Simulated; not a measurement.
# Al3VF: from a guess to a relaxed structure, part 2 of 3

Where does this trial cell of Al3VF go when cell and atoms are let free?

DFT PBE, scalar-relativistic, plane waves, PAW. Earlier steps stand in the parts before.

### 3 Rough relaxation on the coarse mesh

Contents of input.yaml:

```yaml
crystal:
  lattice:
    - [3.88280162, 0.0, 0.0]
    - [0.0, 3.88280162, 0.0]
    - [0.0, 0.0, 3.88280162]
  atoms:
    - { symbol: Al, position: [0.5, 0.0, 0.0] }
    - { symbol: Al, position: [0.0, 0.5, 0.0] }
    - { symbol: Al, position: [0.0, 0.0, 0.5] }
    - { symbol: V, position: [0.5, 0.5, 0.5], spin: 2.0 }
    - { symbol: F, position: [0.0, 0.0, 0.0] }
basis:
  ecutwfc: 420
kpoints:
  mp_grid: { grid: [4, 4, 4] }
hamiltonian:
  xc: pbe
scf:
  occupations: { method: gaussian, width: 0.1 }
  lower_state_search: "off"
output:
  forces: true
  stress: true
  eigenvalues: true
  populations: true
magnetization:
  spin_polarized: true
relax:
  adjacent_minimum: "off"
  f_tol: 0.04
  max_steps: 70
  cell: { stress_tol: 0.4 }
```

Run with:

```bash
$ dft run input.yaml --threads 1 --pin off --max-ram 2560MiB --backend cpu --events-out ev --progress --plain --runs-dir out
```

Standard output:

```text
Warning: RAYON_NUM_THREADS=1 ignored (pool sized by the plan → 1); use --threads N
Engine: dft, aarch64-unknown-linux-gnu
Pseudopotentials: kind: paw
Pseudopotential: Al, paw, valence charge 3, recommended cutoff 420 eV (normal), Al.paw
Pseudopotential: V, paw, valence charge 13, recommended cutoff 420 eV (normal), V.paw
Pseudopotential: F, paw, valence charge 7, recommended cutoff 420 eV (normal), F.paw
Functional definition: PBE
  parameter kappa = 0.804
  parameter beta = 0.06672455060314922
  exchange = pbe_x(kappa = kappa, mu = beta*pi^2/3)
  correlation = pbe_c(beta = beta)
Crystal: 5 atoms, lattice volume = 58.538 Å³
Basis set: ecut = 420 eV, 1189 PW (Γ), exchange–correlation on 54×54×54 points (8 copies of the dense FFT grid, shifted against one another)
Bands: 21, of which v1, the nominal top of the filled ones, is band 15 counted from 1 (14 counted from 0)
Symmetry: 48 space group operations
Space group: Pm-3m (ITA 221), of the structure as read, at distance tolerance 3.9e-5 Å
Magnetic group: BNS 221.92 (UNI 1594), of the structure as read, at distance tolerance 3.9e-5 Å
k-points: 10 of 64
Non-local potential: Al, projectors of the file, l = 0: 2, l = 1: 2, l = 2: 1
Non-local potential: V, projectors of the file, l = 0: 3, l = 1: 2, l = 2: 3, l = 3: 1
Non-local potential: F, projectors of the file, l = 0: 2, l = 1: 2, l = 2: 1
PAW form: soft (Blöchl's): semilocal exchange-correlation on the pseudo side does not see the compensation charge
PAW one-centre angular grid: Al, 110 points (default); XC on 64 Gauss nodes
PAW one-centre angular grid: V, 590 points (default); XC on 64 Gauss nodes
PAW one-centre angular grid: F, 110 points (default); XC on 64 Gauss nodes
Initial density: superposition of atomic densities (chi_scale 0.1, normalization cell, long waves kept (reshape's long-wave potential 0.05 eV rms))
Starting moments: Σ|m| = 2 μB on 1 of 5 sites
Initial wavefunctions: pseudopotential atomic-orbital guess
Functional: x = pbe(κ = 0.804, μ = 0.2195149727645171), c = pbe(β = 0.06672455060314922)
SCF iter   1: F=—  HF=-5359.585657 eV  |F-HF|=—  |Δ(HF+E_count)|=         —  Δρ=3.32e-1 (↑2.50e-1 ↓3.32e-1)  dr2=2.95e2  dr2_m=1.56e0  M=0.546 μB ∫|m|=0.607 μB  β_m=0.30  ethr=3.10e-3  ⟨swp⟩=6.5  Hψ=2202  notcnv=0
preconditioner: auto → Resta (q_TF=auto, 2.427 Å⁻¹)  ε∞=7.2  [insulator: Δε(μ)=0.163 eV  Ē_g=8.934 eV  σ=0.100 eV  W_gap=0.74  n_scr=18 (ndim 8)  ℏωp=22.2 eV  f_vac=0.000  D(μ)=1.26/eV (n_scr^D=6)  ε∞_Penn≈7.2]
spin=Collinear: Resta preconditioning applied to the charge; magnetization (m = ρ↑ − ρ↓) channel mixes plain (no charge-response kernel on spin).
SCF iter   2: F=—  HF=-5338.590776 eV  |F-HF|=—  |Δ(HF+E_count)|=    2.10e1  Δρ=1.80e-1 (↑1.80e-1 ↓8.32e-2)  dr2=3.65e1  dr2_m=1.63e0  M=0.215 μB ∫|m|=0.297 μB  β_m=0.30  ethr=3.10e-3  ⟨swp⟩=4.9  Hψ=1432  notcnv=0  defer=30
preconditioner: auto → Kerker (q_TF=auto, 2.427 Å⁻¹)  [metal: Δε(μ)=0.046 eV  Ē_g=10.171 eV  σ=0.100 eV  W_gap=0.25  n_scr=18 (ndim 8)  ℏωp=21.2 eV  f_vac=0.000  D(μ)=2.67/eV (n_scr^D=26)]
spin=Collinear: Kerker preconditioning applied to the charge; magnetization (m = ρ↑ − ρ↓) channel mixes plain (no charge-response kernel on spin).
SCF iter   3: F=—  HF=-5332.432150 eV  |F-HF|=—  |Δ(HF+E_count)|=    6.16e0  Δρ=8.15e-2 (↑8.15e-2 ↓3.80e-2)  dr2=6.66e0  dr2_m=4.30e-1  M=0.573 μB ∫|m|=0.627 μB  β_m=0.30  ethr=3.10e-3  ⟨swp⟩=3.5  Hψ=1070  notcnv=0  defer=27
SCF iter   4: F=—  HF=-5333.893992 eV  |F-HF|=—  |Δ(HF+E_count)|=    1.46e0  Δρ=1.06e-1 (↑1.06e-1 ↓9.48e-2)  dr2=3.61e1  dr2_m=7.14e-2  M=1.000 μB ∫|m|=1.184 μB  β_m=1.00  ethr=3.10e-3  ⟨swp⟩=3.5  Hψ=1119  notcnv=0  defer=28
SCF iter   5: F=—  HF=-5337.651880 eV  |F-HF|=—  |Δ(HF+E_count)|=    3.76e0  Δρ=1.52e-1 (↑1.52e-1 ↓8.60e-2)  dr2=3.88e1  dr2_m=6.88e-1  M=0.015 μB ∫|m|=0.228 μB  β_m=0.30  ethr=3.10e-3  ⟨swp⟩=4.6  Hψ=1217  notcnv=0  defer=23
SCF iter   6: F=—  HF=-5330.600094 eV  |F-HF|=—  |Δ(HF+E_count)|=    7.05e0  Δρ=4.71e-2 (↑4.71e-2 ↓1.86e-2)  dr2=3.34e0  dr2_m=1.41e-1  M=0.340 μB ∫|m|=0.452 μB  β_m=0.30  ethr=3.10e-3  ⟨swp⟩=3.6  Hψ=1085  notcnv=0  defer=28
SCF iter   7: F=—  HF=-5330.405170 eV  |F-HF|=—  |Δ(HF+E_count)|=   1.95e-1  Δρ=3.17e-2 (↑3.17e-2 ↓1.17e-2)  dr2=1.48e0  dr2_m=7.23e-2  M=0.350 μB ∫|m|=0.437 μB  β_m=0.30  ethr=3.10e-3  ⟨swp⟩=2.4  Hψ=600  notcnv=0  defer=26
SCF iter   8: F=—  HF=-5330.278690 eV  |F-HF|=—  |Δ(HF+E_count)|=   1.26e-1  Δρ=1.21e-2 (↑1.21e-2 ↓7.90e-3)  dr2=2.76e-2  dr2_m=5.08e-2  M=0.276 μB ∫|m|=0.368 μB  β_m=0.30  ethr=3.10e-3  ⟨swp⟩=2.4  Hψ=550  notcnv=0  defer=26
Mixer restart at iter 8: flushing history
spin-set hold released at iteration 8 (site moments contracting): the magnetisation degrees of freedom join the quasi-Newton model from the next iteration; the mixer history was flushed
SCF iter   9: F=—  HF=-5330.285938 eV  |F-HF|=—  |Δ(HF+E_count)|=   7.25e-3  Δρ=1.04e-2 (↑6.67e-3 ↓1.04e-2)  dr2=1.22e-2  dr2_m=3.83e-2  M=0.229 μB ∫|m|=0.315 μB  β_m=0.62  ethr=9.52e-5  ⟨swp⟩=2.4  Hψ=599  notcnv=0  defer=21
SCF iter  10: F=—  HF=-5330.298935 eV  |F-HF|=—  |Δ(HF+E_count)|=   1.30e-2  Δρ=8.08e-3 (↑8.08e-3 ↓4.35e-3)  dr2=1.26e-2  dr2_m=2.06e-2  M=0.164 μB ∫|m|=0.230 μB  β_m=0.49  ethr=4.21e-5  ⟨swp⟩=2.9  Hψ=771  notcnv=0  defer=21
SCF iter  11: F=—  HF=-5330.309029 eV  |F-HF|=—  |Δ(HF+E_count)|=   1.01e-2  Δρ=3.52e-3 (↑3.52e-3 ↓2.23e-3)  dr2=2.72e-3  dr2_m=3.97e-3  M=0.069 μB ∫|m|=0.103 μB  β_m=0.69  ethr=4.21e-5  ⟨swp⟩=2.4  Hψ=641  notcnv=0  defer=20
SCF iter  12: F=—  HF=-5330.311397 eV  |F-HF|=—  |Δ(HF+E_count)|=   2.37e-3  Δρ=8.41e-4 (↑6.25e-4 ↓8.41e-4)  dr2=1.47e-3  dr2_m=4.53e-5  M=0.000 μB ∫|m|=0.006 μB  β_m=0.79  ethr=9.36e-6  ⟨swp⟩=2.0  Hψ=620  notcnv=0  defer=20
SCF iter  13: F=—  HF=-5330.311344 eV  |F-HF|=—  |Δ(HF+E_count)|=   5.34e-5  Δρ=2.72e-4 (↑2.72e-4 ↓9.58e-5)  dr2=3.52e-5  dr2_m=1.69e-5  M=0.004 μB ∫|m|=0.008 μB  β_m=0.82  ethr=5.07e-6  ⟨swp⟩=1.6  Hψ=431  notcnv=0  defer=20
SCF iter  14: F=—  HF=-5330.310843 eV  |F-HF|=—  |Δ(HF+E_count)|=   5.01e-4  Δρ=3.89e-5 (↑3.89e-5 ↓3.45e-5)  dr2=3.39e-6  dr2_m=5.87e-8  M=-0.000 μB ∫|m|=0.001 μB  β_m=0.91  ethr=1.21e-7  ⟨swp⟩=2.3  Hψ=597  notcnv=0  defer=20
SCF iter  15: F=—  HF=-5330.310843 eV  |F-HF|=—  |Δ(HF+E_count)|=   1.82e-8  Δρ=1.41e-5 (↑1.41e-5 ↓5.84e-6)  dr2=2.32e-7  dr2_m=1.64e-8  M=-0.000 μB ∫|m|=0.000 μB  β_m=0.93  ethr=1.17e-8  ⟨swp⟩=1.4  Hψ=418  notcnv=0  defer=20
iter 16 did not close the SCF: its close was put off for a magnetic moment that had not settled (scf_convergence_deferred on its scf_iter line)
SCF iter  16: F=-5330.310843 eV  HF=-5330.310843 eV  |F-HF|=8.02e-9  |Δ(HF+E_count)|=   1.25e-8  Δρ=2.68e-6 (↑2.08e-6 ↓2.68e-6)  dr2=1.22e-8  dr2_m=1.29e-9  M=-0.000 μB ∫|m|=0.000 μB  β_m=0.97  ethr=3.45e-10  ⟨swp⟩=8.5  Hψ=1921  notcnv=0
iter 17 did not close the SCF: its close was put off for a magnetic moment that had not settled (scf_convergence_deferred on its scf_iter line)
SCF iter  17: F=-5330.310843 eV  HF=-5330.310843 eV  |F-HF|=3.11e-10  |Δ(HF+E_count)|=   2.71e-9  Δρ=9.58e-7 (↑7.15e-7 ↓9.58e-7)  dr2=3.79e-10  dr2_m=2.69e-10  M=-0.000 μB ∫|m|=0.000 μB  β_m=0.98  ethr=4.21e-11  ⟨swp⟩=1.5  Hψ=1098  notcnv=0
iter 18 did not close the SCF: its close was put off for a magnetic moment that had not settled (scf_convergence_deferred on its scf_iter line)
SCF iter  18: F=-5330.310843 eV  HF=-5330.310843 eV  |F-HF|=1.93e-10  |Δ(HF+E_count)|=   1.21e-9  Δρ=4.37e-7 (↑4.27e-7 ↓4.37e-7)  dr2=3.06e-11  dr2_m=9.34e-11  M=-0.000 μB ∫|m|=0.000 μB  β_m=0.99  ethr=1.31e-12  ⟨swp⟩=1.0  Hψ=1099  notcnv=0
SCF iter  19: F=-5330.310843 eV  HF=-5330.310843 eV  |F-HF|=1.82e-11  |Δ(HF+E_count)|=  6.15e-10  Δρ=2.20e-7 (↑1.65e-7 ↓2.20e-7)  dr2=1.90e-11  dr2_m=1.66e-11  M=-0.000 μB ∫|m|=0.000 μB  ethr=1.00e-12  ⟨swp⟩=1.0  Hψ=1096  notcnv=0
the search or the solves at the SCF's close seem to have found levels that the self-consistency loop had missed (the run counts 1). By its estimate they hold under 1e-12 electrons; where the run keeps them, the occupations were computed again with them
WARN: the starting moments were not kept: the SCF closed with an absolute magnetisation of 4.2e-5 μB, where they sum to 2 μB in size (1 site). That is at most 0.1 of that sum. Measured as dr2_m measures the in/out step, that magnetisation stands 9.3e-11 eV from none, at or under the dr2_threshold of 1.0e-7 eV: it is no larger than a step whose dr2_m would equal this threshold. The system may hold no moment; this SCF shows only that its start led to no more than that. To try another start: raise the starting moments (crystal.atoms[].spin, magnetization.per_species, magnetization.initial_magnetization, or on a non-collinear deck that types none of these the spinor_matrix: blocks that start its atoms; where the total moment is fixed, keep their sum and leave initial_magnetization as it is; typed ones take the place of any that the run laid by itself, positive ones on a crystal's lanthanoids without a Hubbard term where scf.initial_density.shell_occupations: [] is typed) or, if the notice of its spin-set hold's release reads "site moments contracting" or "site moments show no strong build", lengthen the hold (scf.mixing.spin_hold: { on: { confirm: 4 } }). Each may lead to a state that holds a moment. A second SCF, from the converged charge density, with the starting moments and any scf.initial_density.shell_occupations laid on it anew, would have followed, and was not run: the deck does not ask for one (magnetization.retry_lost_moments is false, the default). To let it run, set magnetization.retry_lost_moments: true and run the deck again, where that key's refused combinations let it; where memory then withholds it, that run's warning says so.
SCF 1 converged in 19 iterations: F = -5330.310843 eV  dr2 = 1.90e-11
relax step   1: F+E_penalty+E_count = -5330.31084274 eV  Δ(F+E_penalty+E_count) = +0.000e0 eV  max|allowed force component| = 8.177e-29 eV/Å  Δτ_max = 0.0000 Å  P = +31.258 GPa  Ω = 58.538 Å³  (19 SCF iters, dr2 threshold 1.00e-7 eV, accepted)
[... from here on, the SCF cycles and remarks between the steps are left out ...]
relax step   2: F+E_penalty+E_count = -5331.16809827 eV  Δ(F+E_penalty+E_count) = -8.573e-1 eV  max|allowed force component| = 8.290e-30 eV/Å  Δτ_max = 0.0000 Å  P = +11.943 GPa  Ω = 65.200 Å³  energy of the carried Pulay correction = -9.666e-3 eV  (15 SCF iters, dr2 threshold 5.00e-7 eV, accepted)
relax step   3: F+E_penalty+E_count = -5331.37989228 eV  Δ(F+E_penalty+E_count) = -2.118e-1 eV  max|allowed force component| = 4.741e-29 eV/Å  Δτ_max = 0.0000 Å  P = +3.024 GPa  Ω = 70.127 Å³  energy of the carried Pulay correction = -1.618e-2 eV  (13 SCF iters, dr2 threshold 5.00e-7 eV, accepted)
relax step   4: F+E_penalty+E_count = -5331.39511597 eV  Δ(F+E_penalty+E_count) = -1.522e-2 eV  max|allowed force component| = 3.261e-30 eV/Å  Δτ_max = 0.0000 Å  P = -0.681 GPa  Ω = 72.643 Å³  energy of the carried Pulay correction = -1.931e-2 eV  (12 SCF iters, dr2 threshold 5.00e-7 eV, accepted)
relax step   5: F+E_penalty+E_count = -5331.39669340 eV  Δ(F+E_penalty+E_count) = -1.577e-3 eV  max|allowed force component| = 8.780e-29 eV/Å  Δτ_max = 0.0000 Å  P = +0.014 GPa  Ω = 72.167 Å³  energy of the carried Pulay correction = -1.873e-2 eV  (11 SCF iters, dr2 threshold 5.00e-7 eV, accepted)
relax step   6: F+E_penalty+E_count = -5331.47420007 eV  Δ(F+E_penalty+E_count) = -7.751e-2 eV  max|allowed force component| = 3.389e-29 eV/Å  Δτ_max = 0.0000 Å  P = +1.664 GPa  Ω = 72.167 Å³  stress off target by 1.66e0 GPa  SCF on the basis re-selected at this cell (its energy is not comparable with the rows above)  (8 SCF iters)
relax step   7: F+E_penalty+E_count = -5331.47946558 eV  Δ(F+E_penalty+E_count) = -5.266e-3 eV  max|allowed force component| = 6.804e-30 eV/Å  Δτ_max = 0.0000 Å  P = +0.239 GPa  Ω = 73.305 Å³  energy of the carried Pulay correction = -1.446e-3 eV  (12 SCF iters, dr2 threshold 5.00e-7 eV, accepted)
relax step   8: F+E_penalty+E_count = -5331.48100247 eV  Δ(F+E_penalty+E_count) = -1.537e-3 eV  max|allowed force component| = 1.342e-29 eV/Å  Δτ_max = 0.0000 Å  P = +0.246 GPa  Ω = 73.305 Å³  stress off target by 2.46e-1 GPa  SCF on the basis re-selected at this cell (its energy is not comparable with the rows above)  (5 SCF iters)
basis re-selected at this cell: Δ(F+E_penalty+E_count) = -1.537e-3 eV, ΔP = +0.007 GPa vs the last step (what re-selecting the basis moved, of the pressure what is left beyond the Pulay correction that the steps carried, after the strain that the cell walked since its last selection, with what the two solves' SCF thresholds leave and, on support functions, any second-order correction that the steps lacked; it is no measure of the basis error at this ecutwfc). This SCF's stress stands 2.46e-1 GPa from its target on what of the cell is left free (relax.cell.stress_tol is 4.00e-1 GPa) and its largest allowed force component is 1.34e-29 eV/Å (relax.f_tol is 4.00e-2 eV/Å): within both
SCF converged after 5 iterations
Magnetization: -0.0000 μB (14.5000 up, 14.5000 down)
Absolute magnetization: 0.0000 μB (∫|ρ↑−ρ↓|, with the PAW one-centre terms)
Spin contamination: 0.0000 ħ² per cell (⟨S²⟩ above its minimum at these occupations)
Per-site moments (μB) at R_I (Å): [(1.562740682906185e-7, 0.8631874129249056), (1.5627406821617935e-7, 0.8631874129249056), (1.562740682947763e-7, 0.8631874129249056), (-2.7532587491073855e-5, 1.2207313462281468), (2.1252986523018425e-7, 0.8631874129249056)]
Free energy (F): -5331.481002 eV
Harris-Foulkes:  -5331.481002 eV  (|F-HF|=4.54e-9)
Internal energy: -5331.464050 eV  (E = F + TS)
E sigma→0 (E₀):  -5331.472526 eV
Entropy (-TS):   -0.016952 eV (-3.390 meV/atom)
Fermi energy:    9.757013 eV
--- Per-component energies (eV) ---
  E_band       = -236.870411
  E_kinetic    = 610.751984
  E_local      = -2125.247458  (includes V_loc(G=0)·N_el)
  E_nonlocal   = 60.221026
  E_hartree    = 922.675253
  E_xc         = -327.701709
  E_vxc        = -352.281472  (∫ρ·V_xc dr)
  E_paw        = -2715.809505  (= ΣΔE_a)
  E_vpaw       = -275.667147  (= ΣTr[D̂ρ^β])
  E_aug_tail   = 0.002330  (compensation charges beyond the density's cutoff)
  E_ewald      = -1756.355971
  E_smearing   = -0.016952  (= −TS)
  E_closure    = 0.000000  (closes the sum)
  Σ components = -5331.481002   (vs F -5331.481002, Δ=0.00e0)
--- Forces (eV/Å), atoms counted from 1 ---
  atom   1  Al     0.00000000    -0.00000000     0.00000000
  atom   2  Al    -0.00000000     0.00000000     0.00000000
  atom   3  Al     0.00000000     0.00000000    -0.00000000
  atom   4  V     -0.00000000     0.00000000     0.00000000
  atom   5  F     -0.00000000     0.00000000    -0.00000000
  max |Σ_I F_I| component: 1.71e-29 eV/Å
--- Stress (GPa, compression-positive) ---
        0.246060       0.000000      -0.000000
       -0.000000       0.246060      -0.000000
       -0.000000      -0.000000       0.246060
  P = ⅓ Tr σ = 0.2461 GPa (2.461 kbar)
--- Band table (eV; the first three rows and the last of 20) ---
  k-point 0 ↑: bands = ["-54.7332", "-28.5635", "-28.5635", "-28.5635", "-18.8521", "-0.9696", "-0.9696", "-0.9696", "0.9326", "6.7908", "6.7908", "9.3832", "9.3832", "9.3832", "9.4697", "9.4697", "9.4697", "11.7701", "11.7701", "14.4721", "14.4721"]
  k-point 1 ↑: bands = ["-54.7332", "-28.5654", "-28.5634", "-28.5634", "-18.8414", "-1.3850", "-0.9498", "-0.9498", "1.7542", "5.7759", "7.2074", "8.8357", "8.8357", "9.4929", "9.5502", "9.8574", "9.8574", "10.8039", "12.4694", "13.7295", "13.7295"]
  k-point 2 ↑: bands = ["-54.7331", "-28.5673", "-28.5633", "-28.5633", "-18.8305", "-1.6855", "-0.9292", "-0.9292", "3.0474", "4.1699", "7.9428", "8.5899", "8.5899", "9.5580", "9.6347", "9.8851", "9.8851", "10.0207", "13.4680", "13.5106", "13.5106"]
  k-point 9 ↓: bands = ["-54.7329", "-28.5665", "-28.5665", "-28.5665", "-18.7896", "-1.3938", "-1.3938", "-1.3938", "6.2643", "6.2643", "6.2643", "6.8073", "6.8073", "6.8073", "9.3510", "9.7297", "10.1909", "10.1909", "11.8285", "11.8285", "11.8285"]
--- Relaxed structure (6 steps of the walk, 6 accepted, 2 SCFs on fresh bases) ---
  F+E_penalty+E_count = -5331.48100247 eV   max|allowed force component| = 1.342e-29 eV/Å   (the final SCF, on the basis selected at the relaxed cell)
  cell:  # Å, volume = 73.3050 Å³
    - [4.18515109296924, -5.075627874270528e-34, -2.792598419361492e-33]
    - [-7.001557818657764e-34, 4.18515109296924, -1.2839532962581572e-34]
    - [-3.0493890786131235e-33, -1.2839532962581572e-34, 4.18515109296924]
  atoms:
    - { symbol: Al, position: [0.5, 2.857902039365967e-37, 3.875121410106201e-37] }
    - { symbol: Al, position: [4.133462840889684e-37, 0.5, 3.875121410411778e-37] }
    - { symbol: Al, position: [4.1334628390286915e-37, 8.02473058713252e-37, 0.5] }
    - { symbol: V, position: [0.5, 0.5, 0.5] }
    - { symbol: F, position: [2.728085473061091e-35, -1.389392489107929e-36, -1.2917071368262043e-36] }
--- Löwdin populations: 5 sites ---
  site symbol       q [e]    m [muB]
     0     Al      2.9696     0.0000
     1     Al      2.9696     0.0000
     2     Al      2.9696     0.0000
     3      V     12.4407    -0.0000
     4      F      7.4284     0.0000
  spilling = 0.007660 (of n_electrons = 29.000000)
```

Run time: 19 s. Hardware: 1 thread of Arm Neoverse V2, shared host; peak memory 0.33 GiB.

Step by step:

```
step  E - E(step 1) (eV/cell)  largest force component (eV/Å)  pressure (GPa)  volume (Å³)
   1                   0.0000                          0.0000           31.26        58.54
   2                  -0.8573                          0.0000           11.94        65.20
   3                  -1.0690                          0.0000            3.02        70.13
   4                  -1.0843                          0.0000           -0.68        72.64
   5                  -1.0858                          0.0000            0.01        72.17
   6                  -1.1634                          0.0000            1.66        72.17
   7                  -1.1686                          0.0000            0.24        73.30
   8                  -1.1702                          0.0000            0.25        73.30
```

Step 1 is the start. Steps 6, 8 each repeat the geometry before them on a plane-wave basis chosen anew, so the energy can jump there without any move.

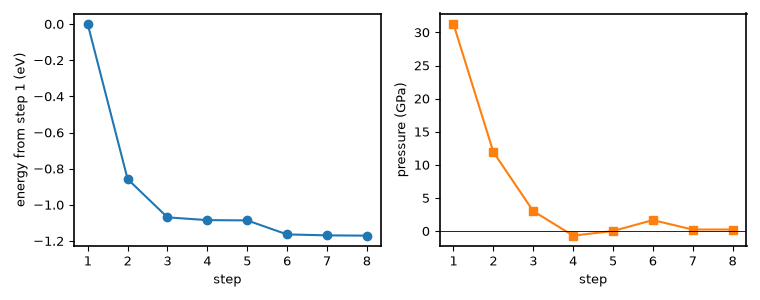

Energy and pressure along the relaxation.

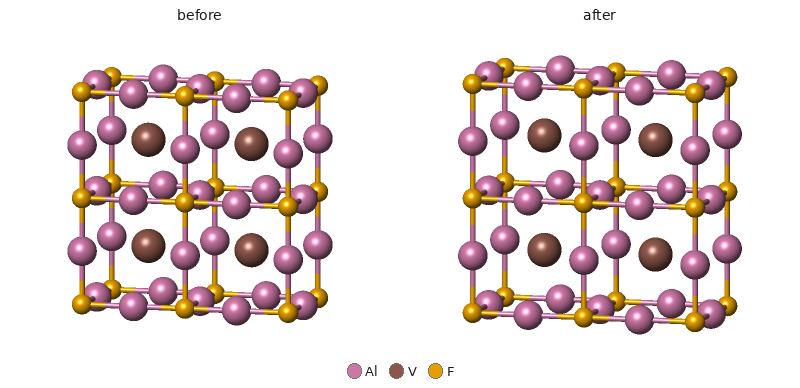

The structure before (left) and after (right) the relaxation, drawn at the same scale.

|  | before | after | change |
| --- | --- | --- | --- |
| a (Å) | 3.883 | 4.185 | +7.8 % |
| b (Å) | 3.883 | 4.185 | +7.8 % |
| c (Å) | 3.883 | 4.185 | +7.8 % |
| volume (Å³/atom) | 11.71 | 14.66 | +25.2 % |
| shortest distance (Å) | 1.941 | 2.093 | +7.8 % |
| space group (0.01 Å) | Pm-3m | Pm-3m | same |

The run keeps the 48 symmetry operations of the start, so it could not have lowered the symmetry.

Per atom:

| atom | Löwdin electrons |
| --- | --- |
| Al1 | 2.97 |
| Al2 | 2.97 |
| Al3 | 2.97 |
| V4 | 12.44 |
| F5 | 7.43 |

The Löwdin counts miss 0.22 of the 29 electrons, which the atomic orbitals do not span, so they are no charges.

(Continued in part 3 of 3.)
